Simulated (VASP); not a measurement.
# Electronic density of states of B₄C

B₄C, trigonal, space group R3̄m (No. 166); a = 5.634 Å and c = 12.079 Å. Calculated in VASP with the r²SCAN functional (6 × 6 × 6 k-points). The curves are smoothed (Gaussian, σ = 0.1 eV). Projections count the spheres around the atoms, so they don't add up to the total; percentages are shares of the projected part. Zero is the top of the valence band. Bands go on below the plot.

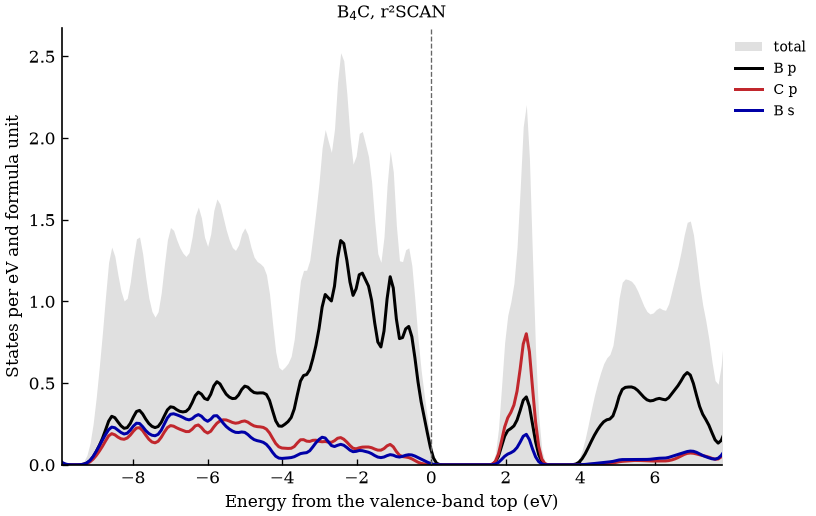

## Read from the plot

1. Where in the plot is the highest peak of filled states, and what makes it?
2. Read off the gap.
3. Which shell makes up most of the top of the valence band?
4. What are the lowest empty states made of?

## Answers

1. Near −2.4 eV; mostly B p (82 %).
2. About 1.8 eV.
3. Mostly B p (89 %), counted over the uppermost 1 eV.
4. A mix of C p (55 %), B p (32 %) and B s (12 %), counted over 1.5 eV from the edge.

r²SCAN as a rule gives too small a gap.

The run (VASP, SCF and DOS, r2SCAN, B4C, 15 atoms, k-mesh 6×6×6, cutoff 520 eV) took 4.3 min on 8 MPI ranks of AMD EPYC 7R43 (Zen 3), shared host.
